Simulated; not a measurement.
# Formation energy of H_i in SrAl₂S₄

An H interstitial, placed behind an S atom, on its antibonding side (H_i) in SrAl₂S₄ (Cccm), in a supercell of 56 atoms. The energies are PBEsol results of an electronic-structure code. Formation energies are given with chemical potentials of the pure elements. The solid line is the lowest formation energy, dotted lines continue each charge state, and the slope is the charge.

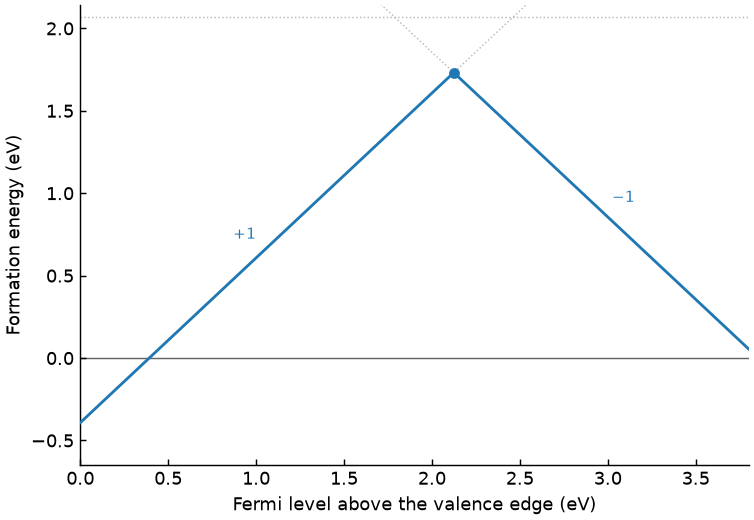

**Which charge state is the lowest with the Fermi level 1.5 eV above the valence edge, and what does the defect cost there?** +1, at 1.11 eV.

**Where is the level ε(+1/−1)?** 2.12 eV above the valence edge, which is 1.68 eV below the conduction edge.

Where a line runs below zero the crystal would take up the defect until the Fermi level has moved. Charge states from +1 to −1 were run. Only this site was run; in some charge states another one may be lower. Charged states carry corrections for the periodic images and the potential's zero, of up to 0.24 eV. The gap of 3.80 eV is that of PBEsol, which is as a rule too small; with a hybrid functional levels can move by an eV or more too. H is taken from the pure element. If one of its compounds is more stable under these conditions, the defect costs more, by the same amount in every charge state. Whether SrAl₂S₄ takes this structure at room conditions isn't tested here.

Values given without a source come from calculations.

Measured cost of this study's runs, whether or not they are used above, all on 4 threads of Arm Neoverse V1, shared host:

| run | level | formula | atoms | charge | k-mesh | cutoff | runs | wall time |
| --- | --- | --- | --- | --- | --- | --- | --- | --- |
| relaxation of atoms | PBEsol | Sr8Al16HS32 | 57 | -1 | 1×1×1 | 420 eV | 1 | 3.5 min |
| relaxation of atoms | PBEsol, spin-polarised | Sr8Al16HS32 | 57 | 0 | 1×1×1 | 420 eV | 1 | 8.6 min |
| relaxation of atoms | PBEsol | Sr8Al16HS32 | 57 | +1 | 1×1×1 | 420 eV | 1 | 2.4 min |
| relaxation of atoms | PBEsol | SrAl2S4 | 28 | 0 | 1×1×2 | 420 eV | 1 | 9 s |
| SCF and bands | PBEsol | SrAl2S4 | 14 | 0 | 6×6×3 | 420 eV | 2 | 2.2 to 2.4 min each |
| SCF, from a saved state | PBEsol | Sr8Al16HS32 | 57 | -1 | 2×2×2 | 420 eV | 1 | 93 s |
| SCF, from a saved state | PBEsol, spin-polarised | Sr8Al16HS32 | 57 | 0 | 2×2×2 | 420 eV | 2 | 3.2 to 3.5 min each |
| SCF and fields at the nuclei, from a saved state | PBEsol, spin-polarised | Sr8Al16HS32 | 57 | 0 | 2×2×2 | 420 eV | 1 | 3.1 min |
| SCF, from a saved state | PBEsol | Sr8Al16HS32 | 57 | +1 | 2×2×2 | 420 eV | 1 | 1.9 min |
| SCF | PBEsol | SrAl2S4 | 28 | 0 | 2×2×4 | 420 eV | 1 | 25 s |
| place-levels (post-processing) | PBEsol | Sr8Al16HS32 | 57 | 0 | – | – | 1 | 0.35 s |

Each time is that of one step. Some steps read the files of earlier runs, which need not all be listed here.
